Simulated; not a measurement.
# Monolayer T-ZrS2 in a field along the normal: induced dipole (PBEsol)

A gate puts a field across monolayer T-ZrS2. How large is the induced dipole, and what happens to the gap?

All values are computed: unnamed code, PBEsol, plane waves, no spin–orbit coupling; sawtooth field with a dipole correction, atoms held at their zero-field places, cell area 11.41 Å². The field is the one in the vacuum. Energy changes count from the zero-field run.

| field (V/Å) | dipole (e·Å) | energy change (meV) | gap on the path (eV) |
| --- | --- | --- | --- |
| 0.05 | 0.015 | -0.4 | 1.04 |
| 0.1 | 0.030 | -1.5 | 1.04 |
| 0.2 | ? | ? | ? |
| 0.3 | 0.089 | -13.4 | 1.04 |
| 0.4 | 0.119 | -23.8 | 1.04 |

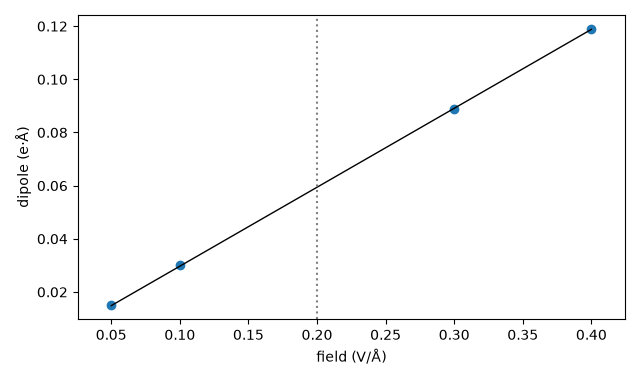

The shown rows (points), the fit (line) and the place of the withheld row (dotted).

**Fit.** A least-squares line through the shown values, as rounded, is dipole = 0.000 + 0.297 × field (V/Å); it misses them by 0.000 e·Å at most. The fit misses the rows by 0.000 e·Å on average, and their plain mean by 0.041 e·Å, so the fit does better. The slope is the electronic polarisability of the cell, α = 0.297 e·Å²/V. It also sets the energy, −αF²/2 for a sheet without a dipole of its own: -23.8 meV at 0.4 V/Å. From the weakest to the strongest field the gap on the path changes by +0.00 eV.

**The withheld row.** The prediction is 0.000 + 0.297 × (0.2) = 0.059 e·Å. The run gave dipole 0.060 e·Å, energy change -6.0 meV, gap on the path 1.04 eV. The miss in dipole is +0.001 e·Å, two units of the last digit or less. The mean of the shown rows would have missed by -0.003 e·Å.

Ions don't move, so the lattice part of the screening is missing; semilocal functionals overestimate polarisabilities somewhat.

Wall times in the study that this comes from, which may hold more runs than are used here (ZrS2, 3 atoms, cutoff 420 eV), all on 4 threads of Arm Neoverse V1, shared host:

| run | level | k-mesh | runs | wall time |
| --- | --- | --- | --- | --- |
| relaxation of atoms | PBEsol+D3(BJ) | 6×6×1 | 1 | 1.8 s |
| SCF, states at listed k-points and DOS | PBEsol | 12×12×1 | 1 | 3.8 s |
| SCF and bands | PBEsol | 12×12×1 | 5 | 7.9 to 11 s each |
